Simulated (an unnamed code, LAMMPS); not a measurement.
# Glassy 40SiO2-28Al2O3-16Li2O-16SrO (mol %) (85 atoms): a single point

Wanted: forces, charges and levels of glassy 40SiO2-28Al2O3-16Li2O-16SrO (mol %) (85 atoms).

Calculated with the unnamed code; Kohn-Sham DFT, PBEsol, PAW (set soft_2), plane waves.

**1. Set-up**

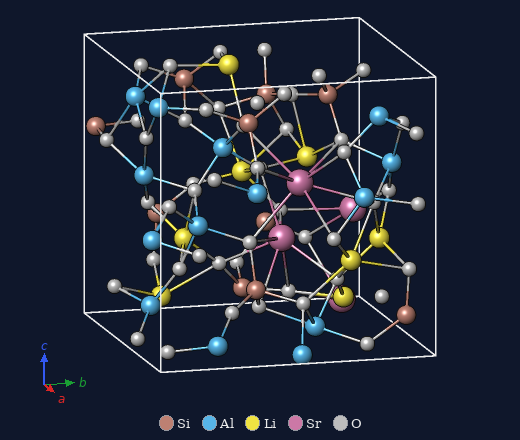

The starting structure, seen slightly off an axis (silicon pink, aluminium blue, lithium yellow, strontium pink, oxygen light grey). Bonds to atoms that aren't drawn are left out. Some periodic images of atoms are drawn too.

The cell holds 85 atoms: 10 Si, 14 Al, 8 Li, 4 Sr and 49 O. Cell: a = 9.553 Å, b = 9.553 Å, c = 9.553 Å, α = 90.0°, β = 90.0°, γ = 90.0°. 85 atoms (10 Si, 14 Al, 8 Li, 4 Sr, 49 O) placed at random at 3.52 g/cm³, melted at 4000 K for 10 ps at fixed volume with the Morse and Coulomb pair potential with partial charges (Pedone, Malavasi, Menziani, Cormack and Segre, J. Phys. Chem. B 110, 11780 (2006)). Quenched from 4000 K to 300 K at 6 K/ps and fixed volume, held 5 ps, then minimised at fixed cell.

Limits known from the start: The quench rate of 6 K/ps is orders of magnitude faster than experiment, which tends to freeze in extra defects. The network of bonds at the start is that of the classical potential that made the cell, and needn't be the one that DFT or experiment would give. Only the Γ point is sampled, in a cell whose shortest periodic width is 10 Å.

**2. How the cell was made**

A classical potential makes the cell.

This step: classical MD, Morse and Coulomb pair potential with partial charges (Pedone, Malavasi, Menziani, Cormack and Segre, J. Phys. Chem. B 110, 11780 (2006)) (LAMMPS 22 Jul 2025 - Update 4).

The input, in.lmp:

```
# melt-quench of Si10Al14Li8Sr4O49
units metal
atom_style charge
boundary p p p
region box block 0 9.5530 0 9.5530 0 9.5530
create_box 5 box
mass 1 28.0850   # Si
mass 2 26.9815   # Al
mass 3 6.9400   # Li
mass 4 87.6200   # Sr
mass 5 15.9990   # O
create_atoms 1 random 10 433863 NULL overlap 1.5 maxtry 2000
create_atoms 2 random 14 433870 NULL overlap 1.5 maxtry 2000
create_atoms 3 random 8 433877 NULL overlap 1.5 maxtry 2000
create_atoms 4 random 4 433884 NULL overlap 1.5 maxtry 2000
create_atoms 5 random 49 433891 NULL overlap 1.5 maxtry 2000
pair_style hybrid/overlay pedone 5.5 coul/long 8.0
pair_coeff * * coul/long
pair_coeff 1 5 pedone 0.340554 2.006700 2.100000 1   # Si-O
pair_coeff 2 5 pedone 0.361581 1.900442 2.164818 0.9   # Al-O
pair_coeff 3 5 pedone 0.001114 3.429506 2.681360 1   # Li-O
pair_coeff 4 5 pedone 0.019623 1.886000 3.328330 3   # Sr-O
pair_coeff 5 5 pedone 0.042395 1.379316 3.618701 22   # O-O
set type 1 charge 2.4
set type 2 charge 1.8
set type 3 charge 0.6
set type 4 charge 1.2
set type 5 charge -1.2
kspace_style pppm 1.0e-4
neigh_modify delay 0 every 1 check yes
thermo_style custom step time temp pe press density
thermo_modify norm yes
timestep 0.002
thermo 100
# [... 18 lines left out ...]
thermo 1250
fix md all nvt temp 300 300 0.2
run 2500 post no
unfix md
thermo 100
min_style cg
minimize 0 1e-3 2000 20000
write_dump all custom glass.dump id type xs ys zs modify sort id
```

Launch:

```console
$ lmp -in in.lmp -log none -nocite
```

Numbers of over 12 decimals in the logs are rounded to 6 here.

Log:

```text
LAMMPS (22 Jul 2025 - Update 4)
Created orthogonal box = (0 0 0) to (9.553 9.553 9.553)
Created 10 atoms
Created 14 atoms
Created 8 atoms
Created 4 atoms
Created 49 atoms
PPPM initialization ...
  G vector (1/distance) = 0.37765334
  grid = 10 10 10
  estimated relative force accuracy = 7.2371195e-05
   Step          Time           Temp          PotEng         Press         Density
         0   0              0             -4.0687124      906780.12      3.5209434
        84   0.168          0             -12.972674      112078.59      3.5209434
84 steps with 85 atoms
Minimization stats:
[... 37 lines left out ...]
    316250   632.5          301.89509     -13.05236       51445.167      3.5209434
    316833   633.666        308.79194     -13.053944      43557.028      3.5209434
2500 steps with 85 atoms
   Step          Time           Temp          PotEng         Press         Density
    316833   633.666        308.79194     -13.053944      43557.028      3.5209434
    316851   633.702        308.79194     -13.093195      42195.558      3.5209434
18 steps with 85 atoms
Minimization stats:
  Stopping criterion = linesearch alpha is zero
  Energy initial, next-to-last, final =
     -13.0539441536531  -13.0931952076455  -13.0931952076455
  Force two-norm initial, final = 11.411912 0.15190821
  Iterations, force evaluations = 18 65
```

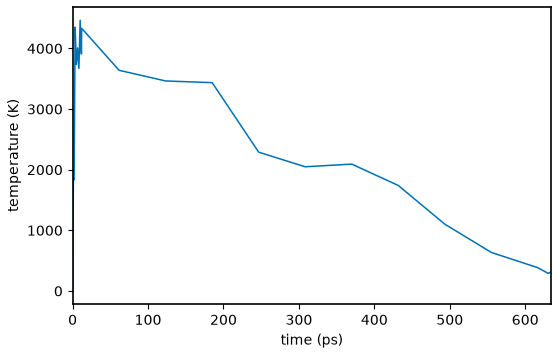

Temperature, plotted against time.

**3. Plane-wave single point**

One self-consistent run at the given positions yields energy and forces.

The input, input.yaml:

```yaml
crystal:
  lattice:
    - [9.553, 0.0, 0.0]
    - [0.0, 9.553, 0.0]
    - [0.0, 0.0, 9.553]
  atoms:
    - { symbol: Si, position: [0.11112, 0.63136, 0.77234] }
    - { symbol: Si, position: [0.76752, 0.95724, 0.09953] }
    - { symbol: Si, position: [0.22046, 0.51379, 0.10776] }
    - { symbol: Si, position: [0.03642, 0.03214, 0.67598] }
    - { symbol: Si, position: [0.01675, 0.65416, 0.29254] }
    - { symbol: Si, position: [0.06036, 0.24734, 0.35651] }
    - { symbol: Si, position: [0.6994, 0.43011, 0.20624] }
    - { symbol: Si, position: [0.13989, 0.32454, 0.85048] }
    - { symbol: Si, position: [0.70787, 0.4003, 0.80779] }
    - { symbol: Si, position: [0.41162, 0.77085, 0.82554] }
    - { symbol: Al, position: [0.3232, 0.09604, 0.84008] }
    - { symbol: Al, position: [0.60223, 0.2468, 0.42563] }
    - { symbol: Al, position: [0.8188, 0.84408, 0.83076] }
    - { symbol: Al, position: [0.48244, 0.10665, 0.12307] }
    - { symbol: Al, position: [0.60707, 0.10129, 0.85966] }
    - { symbol: Al, position: [0.58062, 0.95642, 0.60708] }
    - { symbol: Al, position: [0.91126, 0.76493, 0.56367] }
    - { symbol: Al, position: [0.93273, 0.22672, 0.06581] }
    - { symbol: Al, position: [0.95808, 0.36215, 0.61078] }
    - { symbol: Al, position: [0.64413, 0.6612, 0.05018] }
    - { symbol: Al, position: [0.91664, 0.53763, 0.01337] }
    - { symbol: Al, position: [0.40458, 0.3911, 0.65592] }
    - { symbol: Al, position: [0.34098, 0.12268, 0.55957] }
    - { symbol: Al, position: [0.81323, 0.02124, 0.43197] }
    - { symbol: Li, position: [0.35798, 0.26423, 0.32908] }
    - { symbol: Li, position: [0.45091, 0.40012, 0.9629] }
    - { symbol: Li, position: [0.75661, 0.75914, 0.30564] }
    - { symbol: Li, position: [0.17107, 0.52609, 0.51305] }
    - { symbol: Li, position: [0.2506, 0.20908, 0.1018] }
    - { symbol: Li, position: [0.56718, 0.91495, 0.33603] }
    - { symbol: Li, position: [0.29342, 0.72807, 0.58047] }
    - { symbol: Li, position: [0.40926, 0.8289, 0.09634] }
    - { symbol: Sr, position: [0.42406, 0.59945, 0.32414] }
    - { symbol: Sr, position: [0.63768, 0.60654, 0.56733] }
    - { symbol: Sr, position: [0.12036, 0.90336, 0.02228] }
    - { symbol: Sr, position: [0.19679, 0.92247, 0.36237] }
    - { symbol: O, position: [0.43269, 0.98759, 0.47389] }
    - { symbol: O, position: [0.75905, 0.51597, 0.91698] }
    - { symbol: O, position: [0.99684, 0.8046, 0.22386] }
    - { symbol: O, position: [0.20587, 0.02463, 0.66261] }
    - { symbol: O, position: [0.33478, 0.017, 0.16635] }
    - { symbol: O, position: [0.5675, 0.47742, 0.11593] }
    - { symbol: O, position: [0.2821, 0.66524, 0.09987] }
    - { symbol: O, position: [0.78001, 0.81183, 0.00754] }
    - { symbol: O, position: [0.69337, 0.96376, 0.77241] }
    - { symbol: O, position: [0.98413, 0.35487, 0.94207] }
    - { symbol: O, position: [0.92309, 0.16201, 0.39179] }
    - { symbol: O, position: [0.28791, 0.4106, 0.21574] }
    - { symbol: O, position: [0.99822, 0.19537, 0.67801] }
    - { symbol: O, position: [0.4473, 0.27723, 0.51768] }
    - { symbol: O, position: [0.62053, 0.02155, 0.03736] }
    - { symbol: O, position: [0.08293, 0.46465, 0.72482] }
    - { symbol: O, position: [0.97787, 0.93606, 0.79696] }
    - { symbol: O, position: [0.57697, 0.75875, 0.20076] }
    - { symbol: O, position: [0.47689, 0.80234, 0.67484] }
    - { symbol: O, position: [0.70794, 0.2461, 0.86468] }
    - { symbol: O, position: [0.27073, 0.67834, 0.80132] }
    - { symbol: O, position: [0.90325, 0.65659, 0.41822] }
    - { symbol: O, position: [0.05273, 0.54019, 0.16057] }
    - { symbol: O, position: [0.88833, 0.05652, 0.04547] }
    - { symbol: O, position: [0.03499, 0.38751, 0.44697] }
    - { symbol: O, position: [0.52705, 0.7072, 0.92141] }
    - { symbol: O, position: [0.47091, 0.09443, 0.72209] }
    - { symbol: O, position: [0.68304, 0.11911, 0.5182] }
    - { symbol: O, position: [0.35476, 0.91691, 0.89205] }
    - { symbol: O, position: [0.75983, 0.97033, 0.26198] }
    - { symbol: O, position: [0.22894, 0.43113, 0.95919] }
    - { symbol: O, position: [0.79899, 0.31511, 0.1516] }
    - { symbol: O, position: [0.19869, 0.17601, 0.42904] }
    - { symbol: O, position: [0.70729, 0.85594, 0.49695] }
    - { symbol: O, position: [0.8206, 0.71714, 0.70896] }
    - { symbol: O, position: [0.79712, 0.40821, 0.66445] }
    - { symbol: O, position: [0.16223, 0.16148, 0.91317] }
    - { symbol: O, position: [0.06918, 0.23303, 0.19195] }
    - { symbol: O, position: [0.79318, 0.57572, 0.16898] }
    - { symbol: O, position: [0.96226, 0.94661, 0.53942] }
    - { symbol: O, position: [0.54491, 0.42731, 0.763] }
    - { symbol: O, position: [0.07997, 0.71368, 0.63359] }
    - { symbol: O, position: [0.0216, 0.65017, 0.90982] }
    - { symbol: O, position: [0.36853, 0.53731, 0.56462] }
    - { symbol: O, position: [0.43452, 0.19104, 0.96785] }
    - { symbol: O, position: [0.27496, 0.29076, 0.73178] }
    - { symbol: O, position: [0.54254, 0.19552, 0.2622] }
    - { symbol: O, position: [0.65951, 0.41846, 0.36895] }
    - { symbol: O, position: [0.1685, 0.66522, 0.36645] }
kpoints:
  mp_grid: { grid: [1, 1, 1] }
hamiltonian:
  xc: pbesol
scf:
  occupations: { method: fixed }
output:
  forces: true
  stress: true
  populations: true
  dos:
    method: { smearing: { sigma: 0.08 } }
    de: 0.1
    projected: { site_lists: { Al: [Al], Li: [Li], O: [O], Si: [Si], Sr: [Sr] } }
  eigenvalues: true
  write_density: true
  write_potential: true
  volumetric_format: npy
```

Launch:

```console
$ dft run input.yaml --threads 8 --pin off --max-ram 15872MiB --backend cpu --events-out ev --progress --plain --runs-dir out
```

Log:

```text
Engine: dft, aarch64-unknown-linux-gnu
Pseudopotentials: kind: paw
Pseudopotential: Si, paw, valence charge 4, recommended cutoff 420 eV (normal), Si.paw
Pseudopotential: Al, paw, valence charge 3, recommended cutoff 420 eV (normal), Al.paw
Pseudopotential: Li, paw, valence charge 3, recommended cutoff 420 eV (normal), Li.paw
Pseudopotential: Sr, paw, valence charge 10, recommended cutoff 420 eV (normal), Sr.paw
Pseudopotential: O, paw, valence charge 6, recommended cutoff 420 eV (normal), O.paw
[... 3 lines on functional and potentials left out ...]
Crystal: 85 atoms, lattice volume = 871.805 Å³
Basis set: ecut = 420 eV, 17071 PW (Γ), exchange–correlation on 128×128×128 points (8 copies of the dense FFT grid, shifted against one another)
Bands: 305, of which v1, the nominal top of the filled ones, is band 220 counted from 1 (219 counted from 0)
Symmetry: 1 space group operations
Space group: P1 (ITA 1), of the structure as read, at distance tolerance 9.6e-5 Å
k-points: 1
[... 15 lines on functional and potentials left out ...]
Initial density: superposition of atomic densities (neutral atoms: chi_scale 0, normalization atom), corrected by the library's trained network
Initial wavefunctions: pseudopotential atomic-orbital guess
Functional: x = pbesol(κ = 0.804, μ = 0.123457), c = pbesol(β = 0.046)
SCF iter   1: F=—  HF=-56739.299116 eV  |F-HF|=—  |Δ(HF+E_count)|=         —  Δρ=1.33e-2  dr2=1.22e0  ethr=1.77e-3  ⟨swp⟩=6.0  Hψ=1151  notcnv=0  defer=82
preconditioner: auto → Resta (q_TF=auto, 2.434 Å⁻¹)  ε∞=3.5  [insulator: Δε(μ)=3.917 eV  Ē_g=16.075 eV  n_scr=202 (ndim 8)  ℏωp=25.7 eV  f_vac=0.012  ε∞_Penn≈3.5]
SCF iter   2: F=—  HF=-56738.960182 eV  |F-HF|=—  |Δ(HF+E_count)|=   3.39e-1  Δρ=2.15e-3  dr2=2.72e-2  ethr=2.77e-4  ⟨swp⟩=2.0  Hψ=500  notcnv=0  defer=83
SCF iter   3: F=—  HF=-56738.959247 eV  |F-HF|=—  |Δ(HF+E_count)|=   9.34e-4  Δρ=1.06e-3  dr2=9.27e-3  ethr=6.17e-6  ⟨swp⟩=2.0  Hψ=387  notcnv=0  defer=83
SCF iter   4: F=—  HF=-56738.959299 eV  |F-HF|=—  |Δ(HF+E_count)|=   5.16e-5  Δρ=5.36e-4  dr2=2.05e-3  ethr=2.11e-6  ⟨swp⟩=2.0  Hψ=444  notcnv=0  defer=83
SCF iter   5: F=—  HF=-56738.958916 eV  |F-HF|=—  |Δ(HF+E_count)|=   3.83e-4  Δρ=1.14e-4  dr2=1.01e-4  ethr=4.66e-7  ⟨swp⟩=2.0  Hψ=391  notcnv=0  defer=83
SCF iter   6: F=—  HF=-56738.958945 eV  |F-HF|=—  |Δ(HF+E_count)|=   2.94e-5  Δρ=5.29e-5  dr2=1.95e-5  ethr=2.30e-8  ⟨swp⟩=2.0  Hψ=444  notcnv=0  defer=81
SCF iter   7: F=—  HF=-56738.961629 eV  |F-HF|=—  |Δ(HF+E_count)|=   2.68e-3  Δρ=1.69e-5  dr2=2.11e-6  ethr=4.44e-9  ⟨swp⟩=2.0  Hψ=525  notcnv=0  defer=81
SCF iter   8: F=—  HF=-56738.961629 eV  |F-HF|=—  |Δ(HF+E_count)|=   4.15e-7  Δρ=4.79e-6  dr2=2.04e-7  ethr=4.79e-10  ⟨swp⟩=2.0  Hψ=392  notcnv=0  defer=81
SCF iter   9: F=-56738.961629 eV  HF=-56738.961629 eV  |F-HF|=3.10e-8  |Δ(HF+E_count)|=   1.15e-7  Δρ=2.97e-6  dr2=6.09e-8  ethr=2.27e-11  ⟨swp⟩=23.0  Hψ=3292  notcnv=0
SCF 1 converged in 9 iterations: F = -56738.961629 eV  dr2 = 6.09e-8
  greatest PAW one-centre occupation: 1.000 electrons in one spin orbital (limit 2), on the Li atom at site 24 (counted from 0), in its partial waves of l = 0
SCF converged after 9 iterations
Free energy (F): -56738.961629 eV
Harris-Foulkes:  -56738.961629 eV  (|F-HF|=3.10e-8)
Internal energy: -56738.961629 eV  (E = F + TS)
E sigma→0 (E₀):  -56738.961629 eV
Fermi energy:    6.282169 eV
--- Per-component energies (eV) ---
  E_band       = -1245.846545
  E_kinetic    = 10748.270220
  E_local      = -22026.953882  (includes V_loc(G=0)·N_el)
  E_nonlocal   = 3310.901508
  E_hartree    = 7587.141698
  E_xc         = -5517.126549
  E_vxc        = -6315.873688  (∫ρ·V_xc dr)
  E_paw        = -29601.076154  (= ΣΔE_a)
  E_vpaw       = -2136.594471  (= ΣTr[D̂ρ^β])
  E_aug_tail   = 0.124300  (compensation charges beyond the density's cutoff)
  E_ewald      = -21243.092821
  E_core_change = 2.850050  (= ΣΔE_core)
  E_smearing   = -0.000000  (= −TS)
  E_closure    = -0.000000  (closes the sum)
  Σ components = -56738.961629   (vs F -56738.961629, Δ=0.00e0)
--- Forces (eV/Å), atoms counted from 1 ---
  atom   1  Si     0.04636222    -0.57071677     0.36120449
  atom   2  Si    -0.68612104     0.50776549    -0.29844183
  atom   3  Si    -0.88523326     0.34819771     0.11334669
  atom   4  Si    -0.10433818     0.46316240    -0.79472744
  atom   5  Si     1.43475851     0.60902971    -0.42703421
  atom   6  Si    -0.31524420    -0.96748652     1.19715306
  atom   7  Si     0.21736633     0.71787932    -0.86659444
  atom   8  Si    -0.35899081     0.41817229     0.01427676
  atom   9  Si    -0.24449579    -0.96252711    -0.19798798
  atom  10  Si    -0.45951437     1.03349152    -0.34718393
  atom  11  Al     0.07089362     0.31629861    -0.36920780
  atom  12  Al     0.24156064     0.18237878    -1.01805252
  atom  13  Al    -0.02234808     1.07417929    -0.96051761
  atom  14  Al     0.48441950     0.11976105    -0.12994833
[...]
atom  84  O     -0.32906294     0.50059573     2.04169264
  atom  85  O      1.67749770    -0.19056492     1.32306423
  max |Σ_I F_I| component: 8.67e-5 eV/Å
--- Stress (GPa, compression-positive) ---
        6.761458      -0.536499       0.027979
       -0.536506       6.082192      -2.076986
        0.027983      -2.076987      10.587450
  P = ⅓ Tr σ = 7.8104 GPa (78.104 kbar)
--- Band table (eV) ---
  k-point 0: bands = ["-37.2387", "-36.4692", "-36.3519", "-36.3246", [... 289 levels ...], "16.9797", "16.9891", "17.1013", "17.1430", "17.1892", "17.2367", "17.2941", "17.3217", "17.4666", "17.5327", "17.5725", "17.6600"]
--- Löwdin populations: 85 sites ---
  site symbol       q [e]
     0     Si      2.3293
     1     Si      2.3014
     2     Si      2.4007
[...]
84      O      7.0266
  spilling = 0.011749 (of n_electrons = 440.000000)
```

It took 15 s on 8 threads of Arm Neoverse N1, shared host; peak memory 1.1 GiB; 84 s of CPU time.

In the SCF lines HF is the Harris–Foulkes energy and dr2 the Hartree energy of the density residual, in eV; the loop may stop once dr2 is under the threshold and the program's other checks hold. Hψ counts applications of the Hamiltonian.

Read from the output:

```
free energy                                      : -56738.9616 eV
free energy per atom                             : -667.5172 eV/atom
SCF cycles                                       : 9
pressure                                         : 7.81 GPa
r.m.s. force component                           : 0.759 eV/Å
longest force                                    : 2.321 eV/Å
Fermi energy                                     : 6.282 eV
gap (highest filled to lowest empty level) : 4.036 eV
spilling of the projection                       : 0.01175
```

Neighbours are counted within 2.49 Å (O-Al), 2.16 Å (O-Si), 2.58 Å (O-Li), 3.18 Å (O-Sr).

Length of the force by element and coordination:

```tsv
element	coordination	atoms	mean length of the force (eV/Å)	spread	least	most
Al	all	14	0.963	0.461	0.192	1.87
Al	4	6	0.982	0.468	0.192	1.44
Al	5	4	0.972	0.331	0.623	1.51
Al	6	4	0.925	0.551	0.491	1.87
Li	all	8	0.498	0.173	0.286	0.810
Li	4	3	0.366	0.0735	0.286	0.464
Li	5	3	0.580	0.162	0.458	0.810
Li	6	2	0.575	0.171	0.404	0.747
O	all	49	1.40	0.539	0.434	2.32
O	2	4	1.43	0.332	1.19	2.00
O	3	17	1.35	0.564	0.434	2.13
O	4	22	1.46	0.502	0.558	2.32
O	5	5	1.42	0.667	0.576	2.15
O	6	1	0.687	0	0.687	0.687
Si	all	10	1.05	0.325	0.551	1.62
Si	4	9	1.11	0.293	0.677	1.62
Si	5	1	0.551	0	0.551	0.551
Sr	all	4	1.14	0.538	0.612	2.00
Sr	7	2	1.30	0.693	0.612	2.00
Sr	8	2	0.980	0.216	0.764	1.20
```

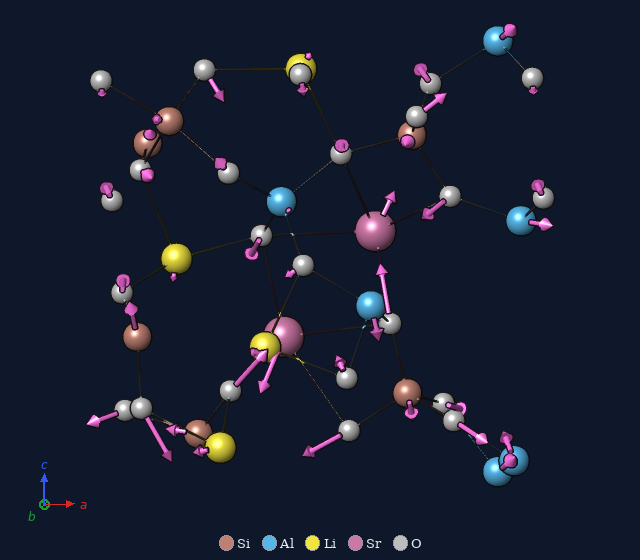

Forces as arrows; the longest in the cell is 2.32 eV/Å. Drawn is a slice 4 Å thick, seen along the normal of the ac plane. Bonds to atoms that aren't drawn are left out.

Löwdin charges by element and coordination (they lack the spilled electrons, 0.061 e an atom on average):

```tsv
element	coordination	atoms	mean charge (e)	spread	least	most
Al	all	14	1.24	0.062	1.17	1.34
Al	4	6	1.27	0.0599	1.17	1.34
Al	5	4	1.26	0.0476	1.20	1.32
Al	6	4	1.18	0.0089	1.17	1.19
Li	all	8	0.780	0.0192	0.749	0.807
Li	4	3	0.796	0.0143	0.776	0.807
Li	5	3	0.762	0.0123	0.749	0.779
Li	6	2	0.782	0.0096	0.772	0.791
O	all	49	-0.865	0.0857	-1.11	-0.728
O	2	4	-0.808	0.0159	-0.829	-0.784
O	3	17	-0.827	0.0498	-0.938	-0.728
O	4	22	-0.861	0.0633	-0.992	-0.754
O	5	5	-1.04	0.0754	-1.11	-0.902
O	6	1	-0.928	0	-0.928	-0.928
Si	all	10	1.66	0.0345	1.60	1.71
Si	4	9	1.66	0.0342	1.60	1.71
Si	5	1	1.62	0	1.62	1.62
Sr	all	4	1.84	0.0173	1.82	1.86
Sr	7	2	1.83	0.0072	1.82	1.84
Sr	8	2	1.84	0.0204	1.82	1.86
```

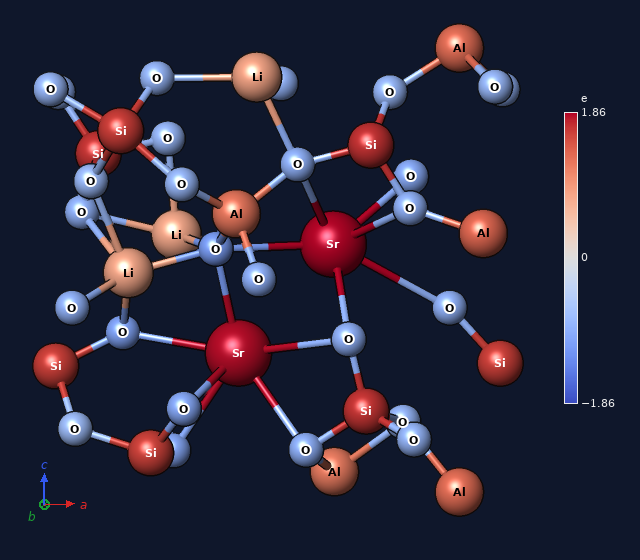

Atoms coloured by Löwdin charge. Drawn is a slice 4 Å thick, seen along the normal of the ac plane. Bonds to atoms that aren't drawn are left out.

States in the cell by windows of 1 eV, zero at the Fermi level; the larger projections on atomic orbitals stand beside the total:

```tsv
from (eV)	to (eV)	total	O p
-14	-13	2.0	0.1
-13	-10	0.0	0.0
-10	-9	0.2	0.1
-9	-8	6.6	4.4
-8	-7	11.2	7.8
-7	-6	20.2	15.1
-6	-5	29.8	23.0
-5	-4	35.6	28.7
-4	-3	45.0	38.9
-3	-2	49.4	45.1
-2	-1	58.3	55.1
-1	0	37.1	35.6
0	1	0.6	0.6
1	3	0.0	0.0
3	4	0.9	0.0
4	5	4.8	0.3
```

The curve was stored every 0.100 eV, coarse against its broadening of 0.08 eV, so these counts are rough.

With fixed occupations the program's Fermi level is the highest filled level; weight inside the gap is the broadening of levels at its edges.

Between -26 and -14 eV lie 120 more states.

The stored curve holds about 416 of the 440 electrons; the rest, give or take the few that broadening carries across the Fermi level, lie in deeper levels below its range.

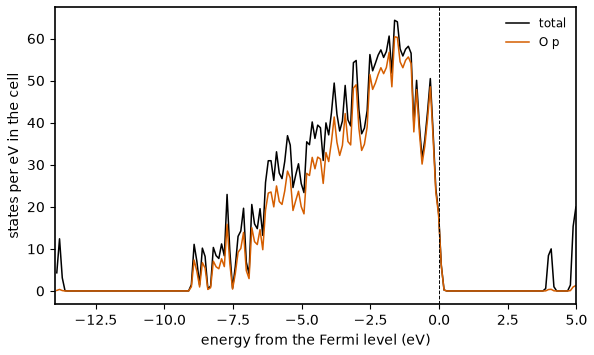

Total and projected density of states, with the broadening of the input.

The levels nearest the highest filled one (over half full), pooled over k-points and spins:

```tsv
level less the highest filled one (eV)	occupation
-0.317	2
-0.277	2
-0.251	2
-0.178	2
-0.0962	2
0	2
4.04	0
4.92	0
4.97	0
5.50	0
5.90	0
5.97	0
```

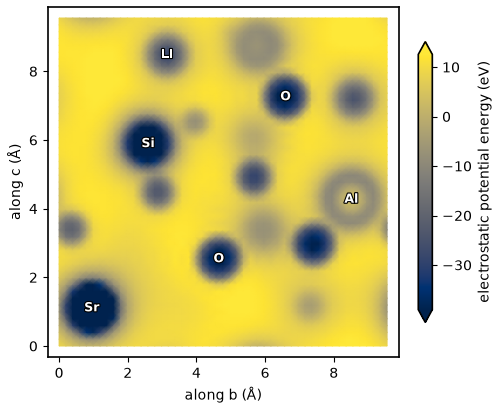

Electrostatic potential energy in the bc plane at fractional x = 0.424, with atoms of Si and Al and Li and Sr and O within 0.2 Å of it. With pseudopotentials it is smooth inside the atoms' cores, unlike the true potential. The map starts off the cell's origin, so that atoms lie inside it.

(Part 1 of 2 ends here.)

[Logs are printed without paths, hosts, clocks, repeated set-up lines and the standing remarks that a program may print on its own settings, such as how far it seeks lower states.]

[Hosts, paths, dates, database ids (printed as entryN), source tags and the programs' standing remarks are cut or masked in the printed files.]
